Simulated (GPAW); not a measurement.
## Angle-resolved view of monolayer GeSe

How far below the vacuum do the levels of monolayer GeSe lie, and where along the normal do they sit?

Main program and level: GPAW 26.7.0; DFT, PBEsol, PAW datasets of GPAW, plane waves, scalar-relativistic.

The database entry behind the starting cell differs from later determinations by our own check (about 0.3 % short), so it need not match the best structure at ambient conditions.

## 1. The structure

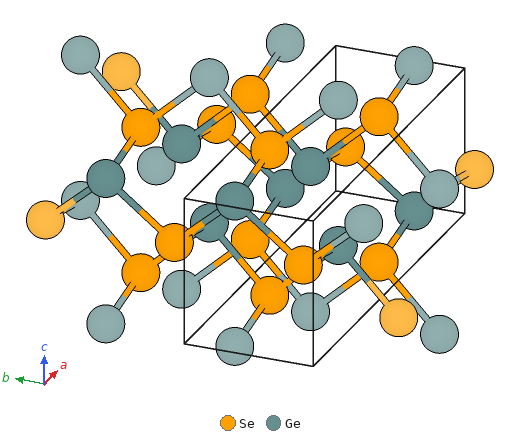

The cell as given, from a free direction (selenium orange, germanium teal). 1×2×1 cells are drawn. Some periodic images of atoms are drawn too.

Structure file:

```cif
data_structure
_symmetry_space_group_name_H-M 'P 1'
_symmetry_Int_Tables_number 1
_cell_length_a 10.7900
_cell_length_b 3.8200
_cell_length_c 4.3800
_cell_angle_alpha 90.000
_cell_angle_beta 90.000
_cell_angle_gamma 90.000
_cell_volume 180.53
loop_
_atom_site_label
_atom_site_type_symbol
_atom_site_fract_x
_atom_site_fract_y
_atom_site_fract_z
_atom_site_occupancy
Se1 Se 0.14800 0.25000 0.50300 1
Se2 Se 0.64800 0.25000 0.99700 1
Se3 Se 0.35200 0.75000 0.00300 1
Se4 Se 0.85200 0.75000 0.49700 1
Ge5 Ge 0.87900 0.25000 0.10600 1
Ge6 Ge 0.37900 0.25000 0.39400 1
Ge7 Ge 0.62100 0.75000 0.60600 1
Ge8 Ge 0.12100 0.75000 0.89400 1
```

## 2. The crystal that the slab is cut from

The crystal itself, as given and without relaxation, is the reference for what the surface changes.

Input file run.py:

```python
import json
import numpy as np
from ase import Atoms
from ase.parallel import paropen
from gpaw import GPAW, PW, FermiDirac, Mixer, MixerDif, setup_paths

setup_paths.insert(0, '.')
atoms = Atoms(['Se', 'Se', 'Se', 'Se', 'Ge', 'Ge', 'Ge', 'Ge'],
              cell=[[10.79, 0.0, 0.0], [0.0, 3.82, 0.0], [0.0, 0.0, 4.38]],
              scaled_positions=[[0.148, 0.25, 0.503], [0.648, 0.25, 0.997], [0.352, 0.75, 0.003], [0.852, 0.75, 0.497], [0.879, 0.25, 0.106], [0.379, 0.25, 0.394], [0.621, 0.75, 0.606], [0.121, 0.75, 0.894]],
              pbc=(True, True, True))
params = dict(mode=PW(420),
              xc='PBEsol',
              kpts={'size': (4, 8, 6), 'gamma': True},
              occupations=FermiDirac(0.02),
              nbands=-12,
              maxiter=200,
              txt='gs.txt')
atoms.calc = calc = GPAW(**params)
atoms.get_potential_energy()
ef = calc.get_fermi_level()
nk, ns = len(calc.get_ibz_k_points()), calc.get_number_of_spins()
out = dict(free=atoms.get_potential_energy(force_consistent=True), ef=ef, nel=calc.get_number_of_electrons(), cell=atoms.cell[:], frac=atoms.get_scaled_positions(wrap=False),
           eig=[[calc.get_eigenvalues(k, s) for k in range(nk)] for s in range(ns)], forces=atoms.get_forces(apply_constraint=False))
out['site_potential'] = calc.get_atomic_electrostatic_potentials()
dense = calc.fixed_density(kpts={'size': (4, 10, 8), 'gamma': True}, txt='dos.txt')
out['eig_dense'] = [[dense.get_eigenvalues(k, s) for k in range(len(dense.get_ibz_k_points()))] for s in range(ns)]
dos = dense.dos(shift_fermi_level=False)
e = ef + np.arange(-30, 12, 0.05)
out['e'], out['dos'] = e - ef, dos.raw_dos(e, width=0.1)
with paropen('out.json', 'w') as f:
    json.dump(out, f, default=lambda a: a.tolist())
```

On the command line:

```
> gpaw-setup -f PBEsol Se > setup.log
> gpaw-setup -f PBEsol Ge > setup.log
> OMP_NUM_THREADS=1 mpirun -n 4 gpaw python run.py > run.log
```

Numbers of over 12 decimals in the logs are rounded to 6 here.

What it wrote:

```text
__  _  _
 | _ |_)|_||  |
 |__||  | ||/\| - 26.7.0

units:  Angstrom and eV
cores:  4
OpenMP: True

Versions:

Paths:

Git-hashes:

OMP_NUM_THREADS: 1

Environment variables:
  GPAW_CPUPY:          False
  GPAW_DEBUG:          False
  GPAW_MPI_BACKEND:    cgpaw
  GPAW_MPI_OPTIONS:    None
  GPAW_NO_C_EXTENSION: False
  GPAW_NO_GPU_MPI:     False
  GPAW_TRACE:          False
  GPAW_USE_GPUS:       False

Input parameters:
  mode=PW(ecut=420.0),
  kpts=MonkhorstPack(size=(4, 8, 6), gamma=True),
  maxiter=200,
  nbands=-12,
  occupations=Occupations(name='fermi-dirac', width=0.02, fixmagmom=False),
  xc=XC(name='PBEsol')

Diagonalizing LCAO Hamiltonian
Converting LCAO to pw mode
   .--------------------------.
  /|  Ge                      |
 * |               Se         |
 | |                      Se  |
 | | Se                       |
 | .--------Ge----------------.
 |/                      Ge  /
 *--------------------------*

Atoms  # Å, Bohr magnetons
|   | symbol |        x |        y |        z |    initial magnetic moments |
|---|--------|----------|----------|----------|-----------------------------|
| 0 |     Se | 1.596920 | 0.955000 | 2.203140 | ( 0.0000,  0.0000,  0.0000) |
| 1 |     Se | 6.991920 | 0.955000 | 4.366860 | ( 0.0000,  0.0000,  0.0000) |
| 2 |     Se | 3.798080 | 2.865000 | 0.013140 | ( 0.0000,  0.0000,  0.0000) |
| 3 |     Se | 9.193080 | 2.865000 | 2.176860 | ( 0.0000,  0.0000,  0.0000) |
| 4 |     Ge | 9.484410 | 0.955000 | 0.464280 | ( 0.0000,  0.0000,  0.0000) |
| 5 |     Ge | 4.089410 | 0.955000 | 1.725720 | ( 0.0000,  0.0000,  0.0000) |
| 6 |     Ge | 6.700590 | 2.865000 | 2.654280 | ( 0.0000,  0.0000,  0.0000) |
| 7 |     Ge | 1.305590 | 2.865000 | 3.915720 | ( 0.0000,  0.0000,  0.0000) |

Unit cell  # Å
| periodic |         x |        y |        z |   lengths |    angles |
|----------|-----------|----------|----------|-----------|-----------|
|      yes | 10.790000 | 0.000000 | 0.000000 | 10.790000 | 90.000000 |
|      yes |  0.000000 | 3.820000 | 0.000000 |  3.820000 | 90.000000 |
|      yes |  0.000000 | 0.000000 | 4.380000 |  4.380000 | 90.000000 |

Number of symmetries: 2
Symmetry operations  # r_c * U_cc + t_c -> r_c
|   | kind |            matrix            |
|---|------|------------------------------|
| 0 |  E   |  1, 0, 0,  0, 1, 0,  0, 0, 1 |
| 1 |  i   | -1, 0, 0,  0,-1, 0,  0, 0,-1 |

BZ-sampling:
  Number of BZ points: 192
  Number of IBZ points: 100

  Monkhorst-Pack size: [4, 8, 6]
  Monkhorst-Pack shift: [0.125, 0.0625, 0.083333]

K-points  # in reciprocal-cell coordinates
|     |                                coordinates |     weight |
|-----|--------------------------------------------|------------|
|   0 | (  0.00000000,   0.00000000,   0.00000000) | 0.00520833 |
|   1 | (  0.00000000,   0.00000000,   0.16666667) | 0.01041667 |
|   2 | (  0.00000000,   0.00000000,   0.33333333) | 0.01041667 |
|   3 | (  0.00000000,   0.00000000,   0.50000000) | 0.00520833 |
|   4 | (  0.00000000,   0.12500000,  -0.33333333) | 0.01041667 |
|   5 | (  0.00000000,   0.12500000,  -0.16666667) | 0.01041667 |
|   6 | (  0.00000000,   0.12500000,   0.00000000) | 0.01041667 |
|   7 | (  0.00000000,   0.12500000,   0.16666667) | 0.01041667 |
|   8 | (  0.00000000,   0.12500000,   0.33333333) | 0.01041667 |
|   9 | (  0.00000000,   0.12500000,   0.50000000) | 0.01041667 |
| ... |                                            |            |
|  99 | (  0.50000000,   0.50000000,   0.50000000) | 0.00520833 |

Plane wave coefficients: 3554
Cutoff: 420.0 eV

Spin-components: 1 (collinear spins)
Bands:           32
Projectors:      40
Spin-degeneracy: 2
Datatype:        complex128

  Storage: CPU
  Wave functions: 181_606_400 bytes (45_401_600 per core)
  Projectors: 153_230_400 bytes (38_307_600 per core)

Parallelization:
  kpt:    4
  domain: 1
  band:   1

Density:
  Valence electrons: 40.0
  Components: 1
  Grid points: [54 20 21]
  Charge: 0.0  # |e|

Potential:
  Grid points: [54 20 21]

species:
  Se:
    name:    Selenium
    Z:       34.0
    valence: 6
    core:    28
    charge:  0.0  # [|e|]
    compensation charges:
      type: gauss
      rc: 0.27  # [Å]
      lmax: 2
    cutoffs:
      filter: 1.77  # [Å]
      core: 2.67  # [Å]
    projectors
    | kind |    occ | energy [eV] | rcut [Å] |
    |------|--------|-------------|----------|
    |   4s |  2.000 |     -17.281 |    0.847 |
    |   4p |  4.000 |      -6.511 |    1.005 |
    |    s |        |       9.930 |    0.847 |
    |    p |        |      20.700 |    1.005 |
    |    d |        |       0.000 |    0.847 |

    Using partial waves for Se as LCAO basis

  Ge:
    name:    Germanium
    Z:       32.0
    valence: 4
    core:    28
    charge:  0.0  # [|e|]
    compensation charges:
      type: gauss
      rc: 0.32  # [Å]
      lmax: 2
    cutoffs:
      filter: 1.77  # [Å]
      core: 3.42  # [Å]
    projectors
    | kind |    occ | energy [eV] | rcut [Å] |
    |------|--------|-------------|----------|
    |   4s |  2.000 |     -11.738 |    1.005 |
    |   4p |  2.000 |      -3.898 |    1.005 |
    |    s |        |      15.473 |    1.005 |
    |    p |        |      23.314 |    1.005 |
    |    d |        |       0.000 |    1.005 |

    Using partial waves for Ge as LCAO basis

Reference energy: -492456.366173  # eV

eigensolver:
  PPCG
  Converge bands: occupied
  niter=2

density mixing:
  MSR1-Mixer
  Pratt-step length: 0.05
  Maximum mixing coefficient: 0.75
  Old densities: 10
  SVD Regularization: 0.005
  Good broyden scale: 1.0
  Trust region scale: 1.0
  Backstep threshold: 4.0
  History deletion threshold: 6.0
  Fourier metric: weight=20.0, sigma=0.015

occupation numbers:
  Fermi-Dirac:
    width: 0.0200  # eV

poisson solver:
  ecut: 3360.0  # eV

xc functional:
  name: PBEsol with 2 nearest neighbor stencil

Initialization done in: 3.167 s

convergence criteria:
- Maximum [total energy] change in last 3 cyles: 0.0005 eV / valence electron
- Maximum integral of absolute [dens]ity change: 0.0001 electrons / valence electron
- Maximum integral of absolute [eigenst]ate change: 4e-08 eV^2 / valence electron
maximum number of iterations: 200

SCF iterations
|iter     |     time |      energy | eigst |  dens |
|---------|----------|-------------|-------|-------|
|iter:   1|       0s |  -37.205951 | -0.55 |       |
|iter:   2|       3s |  -37.150695 | -2.58 | -1.14 |
|iter:   3|       6s |  -36.902043 | -2.52 | -1.17 |
|iter:   4|       9s |  -36.893044 | -3.43 | -1.75 |
|iter:   5|      12s |  -36.892863c| -4.54 | -2.52 |
|iter:   6|      14s |  -36.892975c| -5.12 | -2.93 |
|iter:   7|      17s |  -36.892778c| -5.60 | -3.04 |
|iter:   8|      20s |  -36.892781c| -7.19 | -3.54 |
|iter:   9|      23s |  -36.892781c| -8.10c| -4.14c|

Converged in 9 steps
SCF loop duration: 25.689 s (2.854 s/step)
Energy contributions relative to reference atoms: (reference = -492456.366173)

Energy contributions:
  Kinetic:          56.042384
  Coulomb:         -55.303419
  Zero:             -0.256641
  External:          0.000000
  Xc:              -37.375105
  Entropy:          -0.000000
  Spinorbit:         0.000000
  ----------------------------
  Free energy:     -36.892781
  Extrapolated:    -36.892781

dipole moment: (0.001504, 0.000532, 0.000610)  # |e|*Ang

Fermi level: 6.302
Eigenvalues  # (at kpt = [0.000, 0.000, 0.000])
| band index |      eig [eV] | occ [0-2] |
|------------|---------------|-----------|
|          0 |        -8.664 |     2.000 |
|        ... |               |           |
|         12 |         2.558 |     2.000 |
|         13 |         3.023 |     2.000 |
|         14 |         3.934 |     2.000 |
|         15 |         4.116 |     2.000 |
|         16 |         4.659 |     2.000 |
|         17 |         4.894 |     2.000 |
|         18 |         5.168 |     2.000 |
|         19 |         5.909 |     2.000 |
|         20 |         6.581 |     0.000 |
|         21 |         8.568 |     0.000 |
|         22 |         8.643 |     0.000 |
|         23 |         8.698 |     0.000 |
|         24 |         9.002 |     0.000 |
|         25 |         9.401 |     0.000 |
|         26 |         9.460 |     0.000 |
|         27 |        10.247 |     0.000 |
|        ... |               |           |
|         31 |        12.075 |     0.000 |

Gap: 0.571 eV
Transition (v -> c):
  (s=0, k=2, n=19, [0.00, 0.00, 0.33]) -> (s=0, k=0, n=20, [0.00, 0.00, 0.00])
Direct/indirect transitions are different
Direct gap: 0.671 eV
Transition at: (s=0, k=0, n=19, [0.00, 0.00, 0.00])

Forces  # eV/Ang
|        x |        y |        z |
|----------|----------|----------|
| -0.21507 | -0.00000 | -0.00355 |  # Se   0
| -0.21506 |  0.00000 |  0.00348 |  # Se   1
|  0.21506 | -0.00000 | -0.00348 |  # Se   2
|  0.21507 |  0.00000 |  0.00355 |  # Se   3
|  0.15524 | -0.00000 |  0.00331 |  # Ge   4
|  0.15527 | -0.00000 | -0.00331 |  # Ge   5
| -0.15527 |  0.00000 |  0.00331 |  # Ge   6
| -0.15524 |  0.00000 | -0.00331 |  # Ge   7

Force computation time: 0.319  # s
```

Run time: 58 s. Hardware: 4 MPI ranks of Intel Xeon 6975P-C (Granite Rapids), shared host.

This step gave:

* free energy: -36.89 eV
* Fermi energy: 6.302 eV
* gap from the DOS mesh: 0.6361 eV

The DOS has structure finer than the step of the table below, so its rows give means over 1 eV, whole bins alone (the curve runs from -15.8 to 3.01 eV). Peaks (eV: height): -12.8: 9.54, -8.1: 5.30, -3.4: 5.89, -2.7: 6.05, -1.3: 7.16, 1.5: 5.15, 2.8: 6.58.

The DOS by E, zero at the valence-band maximum; means over each step:

```
E (eV)  DOS (states/eV/cell)
   -15                0.0785
   -14                  2.25
   -13                  5.52
   -12                 0.149
   -11                     0
   -10                     0
    -9                  1.49
    -8                  4.27
    -7                  1.54
    -6                 0.693
    -5                  2.55
    -4                  4.39
    -3                  5.09
    -2                  5.72
    -1                  5.10
     0                  1.17
     1                  1.44
     2                  4.52
```

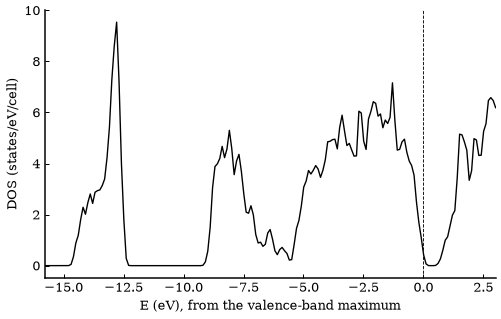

DOS against E.

(Continued in part 2 of 3.)

[Logs are printed without paths, hosts, clocks, repeated set-up lines and the standing remarks that a program may print on its own settings, such as how far it seeks lower states.]

[Hosts, paths, dates, database ids (printed as entryN), source tags and the programs' standing remarks are cut or masked in the printed files.]

[Maps of the electrostatic potential energy from the unnamed code leave out the sawtooth potential of an applied field or a dipole correction, so their vacuum need not be flat; work functions include it.]
